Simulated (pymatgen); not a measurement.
# La₂Co₂Se₂O₃: neutron powder diffraction

La₂Co₂Se₂O₃ (space group I4/mmm, No. 139), a = 4.061 Å and c = 18.384 Å. This is a computed pattern, not a measured one: kinematic neutron intensities for neutrons of 1.594 Å from 0° to 75°, with B factors of 0.2 to 0.5 Å², nuclear scattering alone. Lines under 1 % of the strongest are left out.

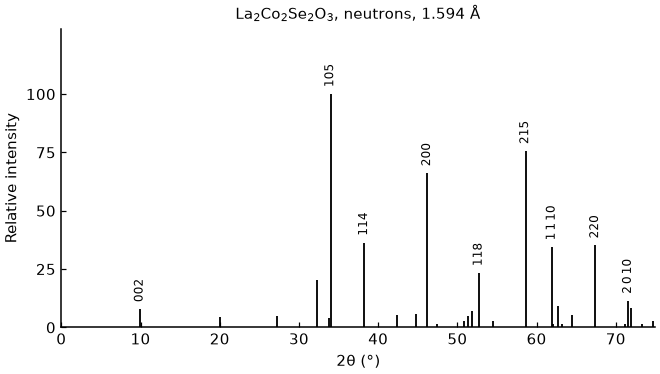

The highest line, (105), stands at 2θ = 34.00° (d = 2.726 Å). The next strongest, (215) at 58.61°, reaches 76 % of it. The first line, (002) at 9.95°, comes from the widest-spaced planes that reflect noticeably, 9.192 Å apart. For every line h + k + l is even: the cell is body-centred, and the other reflections cancel. The lines (002), (004), (0 0 10) and (0 0 12) are orders of reflection by the same planes, stacked along the long c axis.

The nine strongest lines:

| 2θ (°) | d (Å) | hkl | planes | relative intensity |
| --- | --- | --- | --- | --- |
| 32.23 | 2.872 | 110 | 4 | 20 |
| 34.00 | 2.726 | 105 | 8 | 100 |
| 38.21 | 2.435 | 114 | 8 | 36 |
| 46.22 | 2.030 | 200 | 4 | 66 |
| 52.74 | 1.794 | 118 | 8 | 23 |
| 58.61 | 1.628 | 215 | 16 | 76 |
| 61.96 | 1.548 | 1 1 10 | 8 | 34 |
| 67.44 | 1.436 | 220 | 4 | 35 |
| 71.58 | 1.363 | 2 0 10 | 8 | 11 |

Measured cost: 2.1 s on 1 thread of Intel Xeon Platinum 8488C (Sapphire Rapids), shared host (pymatgen, neutron powder pattern, La2Co2Se2O3).
